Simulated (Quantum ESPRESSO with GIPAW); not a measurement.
# Chemical-shift anisotropy of ¹³C in CH₃F

CH₃F (space group P2₁/c, No. 14). GIPAW with PBEsol, as programmed for Quantum ESPRESSO, gave the shielding tensors, after the atoms had been relaxed in the given cell. The plot shows what the C site would give in a powder that doesn't spin, from the shielding tensor alone; couplings to other nuclei are left out, and 2.2 ppm of broadening is added. No reference line is used, so all values count from the isotropic shift.

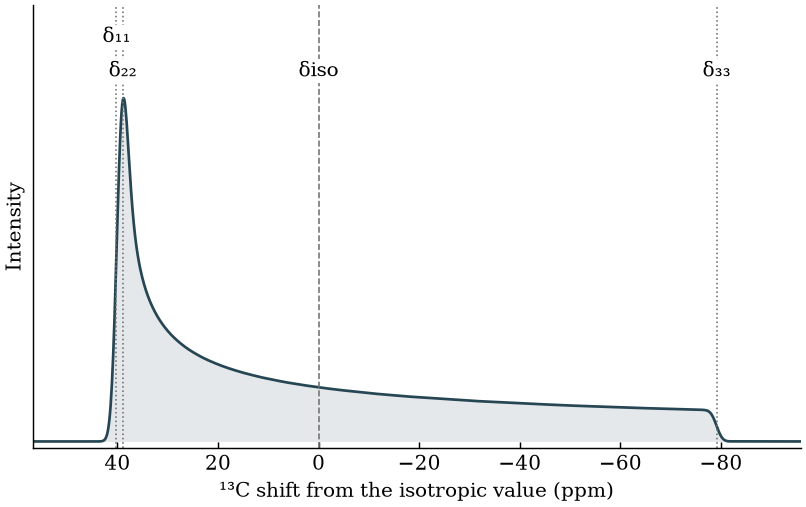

Each C atom has one F and three H at 1.10 to 1.41 Å. The pattern's two ends give δ₁₁ = 40.2 ppm and δ₃₃ = −79.1 ppm, its peak δ₂₂ = 39.0 ppm. The span is 119.3 ppm. Fast spinning at the magic angle would gather all this into one line at zero, the mean of the three.

Unless a measurement is named, the values are calculated.

Wall times in the study that this comes from, which may hold more runs than are used here (PBEsol, H3CF, 20 atoms, k-mesh 4×2×3, cutoff 55 Ry), all on 4 MPI ranks of Arm Neoverse V1, shared host:

| program | run | wall time |
| --- | --- | --- |
| Quantum ESPRESSO's pw.x | SCF | 33 s |
| Quantum ESPRESSO's gipaw.x | NMR shieldings | 6.7 min |

Each time is that of one step. Some steps read the files of earlier runs, which need not all be listed here.

[This study's Quantum ESPRESSO runs used a patched development version (8.0dev).]
